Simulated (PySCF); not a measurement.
# C3H6O (propylene oxide) at 6 levels

Aim: a comparison of 6 runs (HF/STO-3G, B3LYP/def2-SVP, CAM-B3LYP/def2-SVP, M06-L/def2-SVP, SVWN5/def2-SVP, TPSS/def2-SVP) of C3H6O (propylene oxide). 

The calculation is run with PySCF 2.14.0.

1 further run of the same task is left out (set aside as unsound or not needed).

**What is known from experiment.**

Propylene oxide is a strained C–C–O ring with a methyl group on one carbon, which makes the molecule a chiral asymmetric top with a hindered threefold rotor.

The overall shape is fixed by the rotational constants, given here in Watson's A-reduction. For the main isotopologue in its first excited torsional state, v₂₄ = 1, millimetre and submillimetre spectra of the vapour at room temperature give A = 18014.52121 ± 0.00033, B = 6670.114709 ± 0.000091 and C = 5944.996211 ± 0.000098 MHz with the ERHAM program [2]. An XIAM fit shifts B up and C down by about 0.7 MHz each [2], far more than the fit errors.

With the ring CH₂ group deuterated (CH₃CHCD₂O), millimetre-wave spectra of the racemic gas give ground-state values of A = 15916.94408 ± 0.00033, B = 6246.89029 ± 0.00057 and C = 5545.60017 ± 0.00058 MHz from an XIAM fit [1]. Both sets include vibrational averaging, which typically lowers such constants by up to about 1 % from those of the equilibrium structure.

The methyl group turns against a barrier V₃ derived from torsional splittings. For the main isotopologue, earlier work quoted in the papers gives 895 ± 5 cm⁻¹ [1] and, for the ground state, 892.71 ± 0.58 cm⁻¹ [1, 2]. The first excited torsional state gives 894.508 ± 0.026 cm⁻¹ in an XIAM fit with the reduced rotational constant F₀ fixed [2], and 898.661 ± 0.089 cm⁻¹ in a quoted analysis [1]. The deuterated species gives 882.8 ± 1.7 cm⁻¹ with that constant fitted, which directly affects V₃ [1]. Since the Born–Oppenheimer potential is the same for both isotopologues, the lower value must reflect the effective model or vibrational averaging, not a different electronic barrier.

The polar ring gives dipole components of 0.95, 1.67 and 0.56 D along the principal axes a, b and c, quoted from earlier work [2].

Sources

[1] "The Millimeter-Wave Spectrum of Doubly Deuterated Propylene Oxide CH$_3$CHCD$_2$O" (2021, arXiv:2104.08151)
[2] "Deciphering the Rotational Spectrum of the First Excited Torsional State of Propylene Oxide" (2021, arXiv:2105.10248)

This is context; the session makes no direct comparison.

**1. The molecule**

The species is C3H6O (10 atoms), meant as a singlet with charge 0. As SMILES, `CC1CO1`. The shape is that of a PBE0-D4/def2-TZVP optimisation.

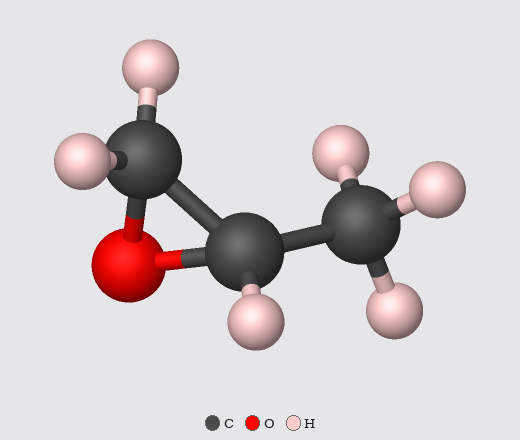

The structure, seen from a chosen angle (carbon dark grey, oxygen red, hydrogen pink).

**2. The energy at HF/STO-3G (run 1)**

The input, run.py:

```python
# CC1CO1
from pyscf import gto, scf

mol = gto.Mole()
mol.atom = '''
C        0.210800       0.403200      -1.162600
C        0.448800      -0.233800       0.169000
C       -0.546800      -0.202400       1.234900
O       -0.330600      -1.380700       0.475800
H       -0.858600       0.462700      -1.372600
H        0.629100       1.412900      -1.185300
H        0.685000      -0.176600      -1.958300
H        1.492600      -0.328400       0.468200
H       -1.496300       0.297800       1.056000
H       -0.234000      -0.254600       2.274900
'''
mol.spin = 0
mol.max_memory = 1860
mol.basis = 'sto-3g'
mol.verbose = 3
mol.build()

mf = scf.RHF(mol)
mf.conv_tol = 1e-10
mf.kernel()
if not mf.converged:
    mf = mf.newton().run(mf.mo_coeff, mf.mo_occ)

e_final = mf.e_tot
print('E(%s) = %.9f' % ('HF', e_final))
```

Launch:

```sh
$ OMP_NUM_THREADS=1 python run.py
```

What it wrote:

```text
converged SCF energy = -189.512449888209
E(HF) = -189.512449888
```

Wall time 0.88 s (1 thread of Intel Xeon at 2.70GHz, shared host); peak memory 0.1 GiB.

**3. The energy at B3LYP/def2-SVP (run 2)**

The input, calc.py:

```python
# CC1CO1
from pyscf import gto, dft

system = gto.Mole()
system.atom = '''
C      0.398354     0.761938    -2.196996
C      0.848109    -0.441818     0.319364
C     -1.033302    -0.382481     2.333623
O     -0.624743    -2.609145     0.899132
H     -1.622519     0.874376    -2.593838
H      1.188827     2.669994    -2.239892
H      1.294462    -0.333726    -3.700651
H      2.820605    -0.620586     0.884770
H     -2.827597     0.562760     1.995551
H     -0.442196    -0.481124     4.298938
'''
system.charge = 0
system.spin = 0
system.basis = 'def2-svp'
system.verbose = 3
system.max_memory = 1860
system.unit = 'bohr'
system.build()

ks = dft.RKS(system, xc='b3lyp')
ks.conv_tol = 1e-10
ks.grids.level = 5
ks.kernel()
if not ks.converged:
    ks = ks.newton().run(ks.mo_coeff, ks.mo_occ)

e_tot = ks.e_tot
print('E(%s) = %.9f' % ('B3LYP', e_tot))
```

Launch:

```sh
$ OMP_NUM_THREADS=1 python calc.py
```

What it wrote:

```text
converged SCF energy = -192.964610794056
E(B3LYP) = -192.964610794
```

Run time: 32 s. Hardware: 1 thread of Intel Xeon at 2.70GHz, shared host; peak memory 0.43 GiB.

Runs 3 to 5 aren't shown in full; the table further down has their settings and results.

**4. A single-point energy at TPSS/def2-SVP (run 6)**

The input, calc.py:

```python
from pyscf import gto, dft

mol = gto.M(
    atom='''
C      0.398354     0.761938    -2.196996
C      0.848109    -0.441818     0.319364
C     -1.033302    -0.382481     2.333623
O     -0.624743    -2.609145     0.899132
H     -1.622519     0.874376    -2.593838
H      1.188827     2.669994    -2.239892
H      1.294462    -0.333726    -3.700651
H      2.820605    -0.620586     0.884770
H     -2.827597     0.562760     1.995551
H     -0.442196    -0.481124     4.298938
''',
    unit='bohr',
    max_memory=1860,
    verbose=4,
    basis='def2-svp',
)

mf = dft.RKS(mol)
mf.xc = 'tpss'
mf.grids.level = 5
mf.conv_tol = 1e-10
mf.kernel()
if not mf.converged:
    mf = mf.newton().run(mf.mo_coeff, mf.mo_occ)

e_tot = mf.e_tot
print('E = %.10f Eh' % e_tot)
```

Launch:

```sh
$ OMP_NUM_THREADS=1 python calc.py
```

What it wrote:

```text
PySCF version 2.14.0

[... 81 lines left out ...]
converged SCF energy = -193.001447098557
E = -193.0014470986 Eh
```

It took 43 s on 1 thread of Intel Xeon at 2.70GHz, shared host; peak memory 0.48 GiB.

**5. All runs side by side**

```
run               level  integration grid  energy (Eh)  dipole moment (D)  HOMO energy (eV)  LUMO energy (eV)  wall time
  1           HF/STO-3G                 –  -189.512450               1.50             -9.71             12.47     0.88 s
  2      B3LYP/def2-SVP                 5  -192.964611               1.93             -7.28              1.84       32 s
  3  CAM-B3LYP/def2-SVP                 5  -192.865999               2.00             -9.03              3.04       48 s
  4      M06-L/def2-SVP                 5  -192.942054               1.92             -6.26              2.21       48 s
  5      SVWN5/def2-SVP                 5  -191.319613               1.84             -5.92              1.24       13 s
  6       TPSS/def2-SVP                 5  -193.001447               1.84             -5.98              1.63       43 s
```

**6. Outcome**

| quantity | value |
| --- | --- |
| run 6: total energy | -193.00145 Eh |
| run 6: dipole moment | 1.84 D |
| run 6: HOMO energy | -5.98 eV |
| run 6: LUMO energy | 1.63 eV |
| run 6: HOMO–LUMO gap | 7.60 eV |

**Reading.** The dipole moment (its size) runs from 1.50 D (HF/STO-3G) to 2.00 D (CAM-B3LYP/def2-SVP). The two ends differ in method and basis. The HOMO–LUMO gap runs from 7.15 eV (SVWN5/def2-SVP) to 22.18 eV (HF/STO-3G). Totals of different functionals can't be ranked against each other. In run 1 the basis is minimal, so the values are rough. All runs together took 3.1 min, the longest 48 s.
